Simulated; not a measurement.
# Geometry relaxation of NaVS2 (part 1 of 2)

The run: geometry relaxation of NaVS2 (4 atoms in the cell). Method and program: DFT LDA, scalar-relativistic, plane waves, PAW, spin-polarised.

The structure derives from an entry of the Crystallography Open Database. Figures and captions count atoms from 1; the log counts them from 0 in places.

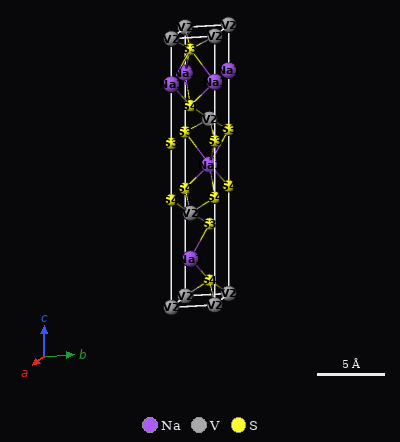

*The input geometry (ball-and-stick view of the cell 3 times as large as that of the calculation, set on its symmetry axes, seen slightly off an axis; atoms are numbered from 1 in the order of the input). An atom can appear more than once, as a periodic image.*

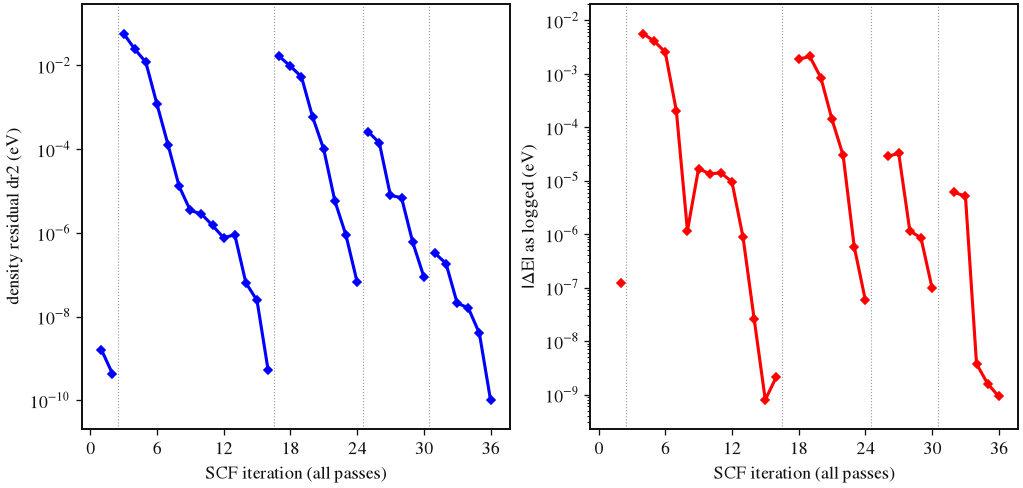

*Convergence of the self-consistent field: density residual dr2 and size of the energy change against the SCF iteration. The dotted lines part the SCF passes of the relaxation: geometry steps, rejected trials and re-solves on a re-selected basis.*

The 5 passes take 2 to 14 iterations each, 36 in all.

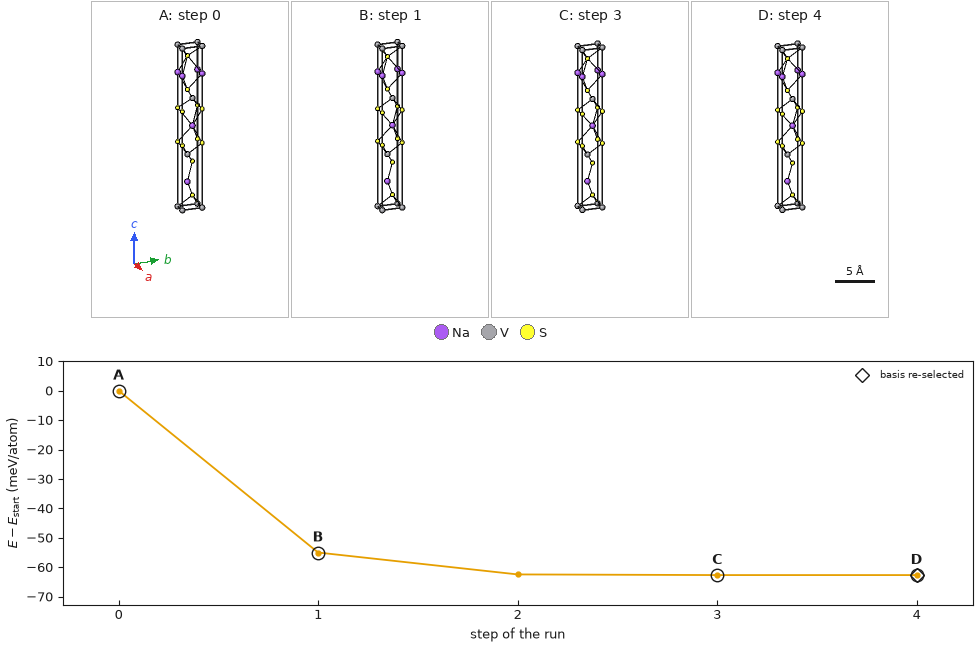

*Frames of the relaxation (ball-and-stick view of the cell 3 times as large as that of the calculation, set on its symmetry axes, seen slightly off an axis) above the curves, on which the letters mark them (the first geometry is step 0 here and step 1 in the log).*

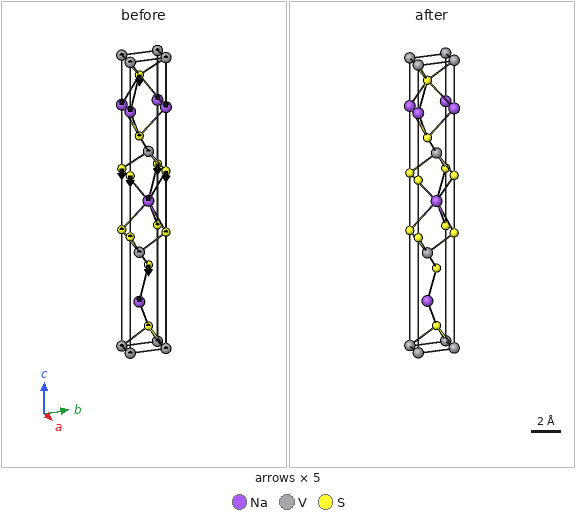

*Before (left) and after (right) the relaxation, at one scale (ball-and-stick view of the cell 3 times as large as that of the calculation, set on its symmetry axes, seen slightly off an axis). The black arrows give the displacements (without the part carried along by the change of the cell), magnified 5 times.*

S3 moves most relative to the cell: 0.17 Å. By element the largest moves are S 0.17 Å, Na 0.10 Å, V 0.04 Å. The drawn cell changes at constant volume: a = b 3.346 → 3.364 Å (+0.6 %), c 21.020 → 20.790 Å (−1.1 %). Among the contacts that change: Na1–S3 3.067 → 2.853 Å, V2–S3 2.270 → 2.387 Å, Na1–S4 2.804 → 2.835 Å. Among the angles that change: Na1–S3–Na1 66.1° → 72.3°, S3–Na1–S3 66.1° → 72.3°, S3–V2–S3 95.0° → 89.6°. The space group stays R3m (No. 160). After 3 geometry steps the energy has fallen by 62.7 meV per atom. Largest force component: 2.3 eV/Å at the start, 0.0082 eV/Å at the end. Pressure: 0.80 GPa at the start and −4.69 GPa at the end. A last SCF at the same geometry on a re-selected plane-wave basis shifts the energy by next to nothing (0.0 meV per atom). (Atoms are counted from 1 in the order of the input.)

These pictures come from the run below.

### Input file
```yaml
crystal:
  lattice:
    - [1.6729999926, 0.9659069961, 7.0066708767]
    - [-1.6729999926, 0.9659069961, 7.0066708767]
    - [0.0, -1.9318139921, 7.0066708767]
  atoms:
    - { symbol: Na, position: [0.83, 0.83, 0.83] }
    - { symbol: V, position: [0.0, 0.0, 0.0], spin: 0.1 }
    - { symbol: S, position: [0.61, 0.61, 0.61] }
    - { symbol: S, position: [0.4, 0.4, 0.4] }
basis:
  ecutwfc: 420
  ecutrho_ratio: 4
kpoints:
  mp_grid: { grid: [12, 12, 12] }
hamiltonian:
  xc: lda
scf:
  occupations: { method: gaussian, width: 0.05 }
  lower_state_search: "off"
output:
  forces: true
  stress: true
  eigenvalues: true
  populations: true
magnetization:
  spin_polarized: true
relax:
  f_tol: 0.02
  max_steps: 40
  cell: { stress_tol: 0.2, fix: [volume] }
checkpoint:
  read: start.run
  write: ck
  compress: false
  write_wavefunctions: false
  write_every: 100000
```

Launch command:
```bash
dft run input.yaml --threads 4 --pin off --max-ram 9216MiB --backend cpu --events-out ev --progress --plain --runs-dir out
```

### The program's output
```
Warning: checkpoint.read: spin seed differs: saved 089b05870709…, current 3a8347f3c8f8…; the loaded state replaces the seed-built initial guess (but the starting_ns of a DFT+U solve that opens without the state's occupation matrices), so the run may converge into the producing seed's basin, or, where the symmetry group that follows from this deck's starting moments and starting_ns does not hold the saved magnetisation, lose that magnetisation at its first build. Where atoms have moved since the state was saved, this difference can also decide whether moments are moved with them. A self-consistent run of this deck without the state starts from its starting moments and, under a DFT+U term, its starting_ns
basis.fft_grid_basis auto: the FFT boxes are laid along the combinations [[1, 0, -1], [0, 1, -1], [0, 0, 1]] of the cell's own vectors, 3.346, 3.346 and 7.268 Å long. The dense box has 24×24×50 points. Along the cell's own vectors, as sized, it would have 50×50×50, 4.34 times as many. Of the 6 symmetry operations that the crystal satisfies within crystal.symmetry.tolerance (time reversal apart; of a slab, those that keep its plane) the dense box along the cell's own vectors carries 6, and the one as laid loses 4 of those. basis.fft_grid_basis: typed keeps the cell's own vectors: state it where this run's energies or levels are differenced outside the engine with another run's, or held beside a run that keeps those vectors.
Engine: dft, aarch64-unknown-linux-gnu
Pseudopotentials: kind: paw
Pseudopotential: Na, paw, valence charge 9, recommended cutoff 420 eV (normal), Na.paw
Pseudopotential: V, paw, valence charge 13, recommended cutoff 420 eV (normal), V.paw
Pseudopotential: S, paw, valence charge 6, recommended cutoff 420 eV (normal), S.paw
Functional definition: SPW92
  exchange = slater_x
  correlation = pw_c
Crystal: 4 atoms, lattice volume = 67.935 Å³
Basis set: ecut = 420 eV, 1343 PW (Γ), FFT grids on a1−a3, a2−a3, a3
Bands: 22, of which v1, the nominal top of the filled ones, is band 17 counted from 1 (16 counted from 0)
Symmetry: 6 space group operations
Space group: R3m (ITA 160), of the structure as read, at distance tolerance 4.1e-5 Å
Magnetic group: BNS 160.65 (UNI 1295), of the structure as read, at distance tolerance 4.1e-5 Å
k-points: 189 of 1728 (time reversal used)
Non-local potential: Na, projectors of the file, l = 0: 3, l = 1: 2, l = 2: 1
Non-local potential: V, projectors of the file, l = 0: 3, l = 1: 2, l = 2: 3, l = 3: 1
Non-local potential: S, projectors of the file, l = 0: 2, l = 1: 2, l = 2: 2
PAW form: soft (Blöchl's): semilocal exchange-correlation on the pseudo side does not see the compensation charge
PAW frozen core: Na, regenerated for the run's functional, and the local potential with it (the file was generated under x = pbe(κ = 0.804, μ = 0.2195149727645171), c = pbe(β = 0.06672455060314922))
PAW frozen core: V, regenerated for the run's functional, and the local potential with it (the file was generated under x = pbe(κ = 0.804, μ = 0.2195149727645171), c = pbe(β = 0.06672455060314922))
PAW frozen core: S, regenerated for the run's functional, and the local potential with it (the file was generated under x = pbe(κ = 0.804, μ = 0.2195149727645171), c = pbe(β = 0.06672455060314922))
PAW one-centre angular grid: Na, 110 points (default); XC on 64 Gauss nodes
PAW one-centre angular grid: V, 590 points (default); XC on 64 Gauss nodes
PAW one-centre angular grid: S, 110 points (default); XC on 64 Gauss nodes
Initial density: read from a saved state, or passed on in memory by an earlier SCF of this step, an earlier step, the calling program or the single point that the run made first
Stability of the state it starts from, as read at its close in the collinear treatment: not read negative (Ritz values of 1 − χ₀K, real part plus size of imaginary part, from 0.83 to 0.88, by its mixing steps under the symmetry group of the SCF that read it); its run was given moments
Starting moments: Σ|m| = 0.1 μB on 1 of 4 sites; this step starts from the density that it was given
Initial wavefunctions: pseudopotential atomic-orbital guess
Functional: x = slater, c = lda
iter 1 solved again at ethr=1.98e-7 eV; its pass at ethr=3.10e-3 eV (dr2=6.74e-5 eV) is discarded
SCF iter   1: F=—  HF=-6070.056122 eV  |F-HF|=—  |Δ(HF+E_count)|=         —  Δρ=8.15e-7 (↑8.15e-7 ↓8.12e-7)  dr2=1.62e-9  dr2_m=1.05e-12  M=0.109 μB ∫|m|=0.120 μB  β_m=0.30  ethr=1.98e-7  ⟨swp⟩=3.0  Hψ=55802  notcnv=0
eigensolver tolerance schedule: the retry pair's looser diagonalisation over-reported the residual by 41619.71 of it (diagonalisation noise at an unbounded share of the residual, at the tolerance the schedule requests for it); recorded, not acted on — ethr = c·dr2/N_el stays at c = 1.0e-1
preconditioner: auto → Kerker (q_TF=auto, 2.431 Å⁻¹)  [metal: Δε(μ)=0.005 eV  Ē_g=7.634 eV  σ=0.050 eV  W_gap=0.06  n_scr=16 (ndim 8)  ℏωp=19.1 eV  f_vac=0.034  D(μ)=1.90/eV (n_scr^D=16)]
spin=Collinear: Kerker preconditioning applied to the charge; magnetization (m = ρ↑ − ρ↓) channel mixes plain (no charge-response kernel on spin).
SCF iter   2: F=-6070.056121 eV  HF=-6070.056121 eV  |F-HF|=2.76e-10  |Δ(HF+E_count)|=   1.21e-7  Δρ=3.12e-7 (↑2.80e-7 ↓3.12e-7)  dr2=4.30e-10  dr2_m=5.15e-13  M=0.109 μB ∫|m|=0.120 μB  ethr=4.76e-12  ⟨swp⟩=5.8  Hψ=33081  notcnv=0
SCF 1 converged in 2 iterations: F = -6070.056121 eV  dr2 = 4.30e-10
  greatest PAW one-centre occupation: 1.000 electrons in one spin orbital (limit 2), on the V atom at site 1 (counted from 0), in its partial waves of l = 0
relax step   1: F+E_penalty+E_count = -6070.05612142 eV  Δ(F+E_penalty+E_count) = +0.000e0 eV  max|allowed force component| = 2.336e0 eV/Å  Δτ_max = 0.0000 Å  P = +0.798 GPa  Ω = 67.935 Å³  fix = [volume]  reactions: volume +0.798 GPa  (2 SCF iters, dr2 threshold 1.00e-7 eV, accepted)
Initial density: handed on by an earlier stage of this run
Initial wavefunctions: those handed on with the density
iter 1 solved again at ethr=1.68e-4 eV; its pass at ethr=3.10e-3 eV (dr2=5.72e-2 eV) is discarded
SCF iter   1: F=—  HF=-6070.288642 eV  |F-HF|=—  |Δ(HF+E_count)|=         —  Δρ=4.08e-3 (↑4.08e-3 ↓3.59e-3)  dr2=5.81e-2  dr2_m=3.15e-4  M=0.094 μB ∫|m|=0.104 μB  β_m=0.30  ethr=1.68e-4  ⟨swp⟩=1.0  Hψ=41276  notcnv=0
preconditioner: auto → Kerker (q_TF=auto, 2.431 Å⁻¹)  [metal: Δε(μ)=0.009 eV  Ē_g=7.506 eV  σ=0.050 eV  W_gap=0.10  n_scr=16 (ndim 8)  ℏωp=19.1 eV  f_vac=0.025  D(μ)=2.25/eV (n_scr^D=16)]
spin=Collinear: Kerker preconditioning applied to the charge; magnetization (m = ρ↑ − ρ↓) channel mixes plain (no charge-response kernel on spin).
SCF iter   2: F=—  HF=-6070.282968 eV  |F-HF|=—  |Δ(HF+E_count)|=   5.67e-3  Δρ=2.48e-3 (↑2.48e-3 ↓2.45e-3)  dr2=2.48e-2  dr2_m=1.99e-4  M=0.092 μB ∫|m|=0.102 μB  β_m=0.44  ethr=1.68e-4  ⟨swp⟩=2.0  Hψ=10103  notcnv=0
SCF iter   3: F=—  HF=-6070.278887 eV  |F-HF|=—  |Δ(HF+E_count)|=   4.08e-3  Δρ=1.63e-3 (↑1.63e-3 ↓1.30e-3)  dr2=1.20e-2  dr2_m=1.48e-4  M=0.086 μB ∫|m|=0.095 μB  β_m=0.50  ethr=7.28e-5  ⟨swp⟩=1.7  Hψ=8732  notcnv=0
SCF iter   4: F=—  HF=-6070.276330 eV  |F-HF|=—  |Δ(HF+E_count)|=   2.56e-3  Δρ=6.21e-4 (↑5.39e-4 ↓6.21e-4)  dr2=1.20e-3  dr2_m=7.27e-5  M=0.074 μB ∫|m|=0.082 μB  β_m=0.75  ethr=3.53e-5  ⟨swp⟩=2.6  Hψ=12256  notcnv=0
SCF iter   5: F=—  HF=-6070.276126 eV  |F-HF|=—  |Δ(HF+E_count)|=   2.04e-4  Δρ=2.74e-4 (↑2.65e-4 ↓2.74e-4)  dr2=1.27e-4  dr2_m=3.63e-5  M=0.059 μB ∫|m|=0.065 μB  β_m=0.87  ethr=3.52e-6  ⟨swp⟩=2.6  Hψ=11578  notcnv=0
SCF iter   6: F=—  HF=-6070.276125 eV  |F-HF|=—  |Δ(HF+E_count)|=   1.16e-6  Δρ=2.34e-4 (↑2.34e-4 ↓1.53e-4)  dr2=1.29e-5  dr2_m=2.08e-5  M=0.048 μB ∫|m|=0.052 μB  β_m=0.94  ethr=3.74e-7  ⟨swp⟩=2.3  Hψ=11626  notcnv=0
SCF iter   7: F=—  HF=-6070.276142 eV  |F-HF|=—  |Δ(HF+E_count)|=   1.69e-5  Δρ=1.53e-4 (↑1.53e-4 ↓1.37e-4)  dr2=3.43e-6  dr2_m=1.23e-5  M=0.041 μB ∫|m|=0.045 μB  β_m=0.97  ethr=3.79e-8  ⟨swp⟩=2.0  Hψ=13524  notcnv=0
SCF iter   8: F=—  HF=-6070.276155 eV  |F-HF|=—  |Δ(HF+E_count)|=   1.34e-5  Δρ=1.15e-4 (↑1.15e-4 ↓1.15e-4)  dr2=2.83e-6  dr2_m=7.40e-6  M=0.034 μB ∫|m|=0.037 μB  β_m=0.59  ethr=1.01e-8  ⟨swp⟩=2.0  Hψ=14801  notcnv=0
SCF iter   9: F=—  HF=-6070.276170 eV  |F-HF|=—  |Δ(HF+E_count)|=   1.41e-5  Δρ=6.94e-5 (↑6.25e-5 ↓6.94e-5)  dr2=1.50e-6  dr2_m=2.49e-6  M=0.022 μB ∫|m|=0.024 μB  β_m=0.91  ethr=8.32e-9  ⟨swp⟩=2.0  Hψ=14468  notcnv=0
SCF iter  10: F=—  HF=-6070.276179 eV  |F-HF|=—  |Δ(HF+E_count)|=   9.51e-6  Δρ=2.90e-5 (↑2.90e-5 ↓1.54e-5)  dr2=7.60e-7  dr2_m=1.59e-7  M=0.006 μB ∫|m|=0.006 μB  β_m=0.96  ethr=4.40e-9  ⟨swp⟩=2.2  Hψ=14918  notcnv=0
SCF iter  11: F=—  HF=-6070.276180 eV  |F-HF|=—  |Δ(HF+E_count)|=   8.72e-7  Δρ=1.98e-5 (↑1.31e-5 ↓1.98e-5)  dr2=9.04e-7  dr2_m=1.73e-8  M=0.002 μB ∫|m|=0.002 μB  β_m=0.83  ethr=1.18e-9  ⟨swp⟩=5.3  Hψ=33078  notcnv=0
iter 12 did not close the SCF: its close was put off for a magnetic moment that had not settled (scf_convergence_deferred on its scf_iter line)
SCF iter  12: F=-6070.276180 eV  HF=-6070.276180 eV  |F-HF|=4.85e-8  |Δ(HF+E_count)|=   2.58e-8  Δρ=4.84e-6 (↑3.69e-6 ↓4.84e-6)  dr2=6.38e-8  dr2_m=2.26e-9  M=0.000 μB ∫|m|=0.000 μB  β_m=0.92  ethr=1.18e-9  ⟨swp⟩=2.0  Hψ=27101  notcnv=0
iter 13 did not close the SCF: its close was put off for a magnetic moment that had not settled (scf_convergence_deferred on its scf_iter line)
SCF iter  13: F=-6070.276180 eV  HF=-6070.276180 eV  |F-HF|=2.22e-8  |Δ(HF+E_count)|=  7.95e-10  Δρ=2.46e-6 (↑2.46e-6 ↓2.02e-6)  dr2=2.43e-8  dr2_m=1.81e-10  M=0.000 μB ∫|m|=0.000 μB  β_m=0.89  ethr=1.88e-10  ⟨swp⟩=1.3  Hψ=24279  notcnv=0
SCF iter  14: F=-6070.276180 eV  HF=-6070.276180 eV  |F-HF|=2.94e-10  |Δ(HF+E_count)|=   2.16e-9  Δρ=4.07e-7 (↑4.07e-7 ↓3.84e-7)  dr2=5.23e-10  dr2_m=1.03e-11  M=0.000 μB ∫|m|=0.000 μB  ethr=7.13e-11  ⟨swp⟩=1.3  Hψ=18727  notcnv=0
WARN: the starting moments were not kept: the SCF closed with an absolute magnetisation of 4.6e-5 μB, where they sum to 0.1 μB in size (1 site). That is at most 0.1 of that sum. Measured as dr2_m measures the in/out step, that magnetisation stands 1.4e-9 eV from none, at or under the dr2_threshold of 4.0e-7 eV: it is no larger than a step whose dr2_m would equal this threshold. The system may hold no moment; this SCF shows only that its start led to no more than that. This SCF took its magnetisation from the state that an earlier stage of the run handed on, and the starting moments (crystal.atoms[].spin, magnetization.per_species, magnetization.initial_magnetization, or on a non-collinear deck that types none of these the spinor_matrix: blocks that start its atoms; where the total moment is fixed, keep their sum and leave initial_magnetization as it is) reach it only through that state. Under a hybrid functional, moments that its semilocal warm-up loses can be held through it (magnetization.spin_locking: {lock_spins: true, release_at_the_exchange_loop: true}, refused in a deck that types no crystal.atoms[].spin or magnetization.per_species, and beside md: or magnetic_configurations:, beside output.atomic_orbital_hamiltonian at one k-point under exchange of full range, and beside output.current_voltage). To try another start, change the starting moments or, where the run itself opened from a saved state (the deck's checkpoint.read, a session's seed or a resume), run it without that state.
SCF 2 converged in 14 iterations: F = -6070.276180 eV  dr2 = 5.23e-10
```

Run time: the LDA fixed-volume relaxation behind this (4 atoms in its input) took 80 s (wall time) on 4 threads of Arm Neoverse V2, with a peak memory of 0.81 GiB. The host was shared with other jobs. The program was a development build.
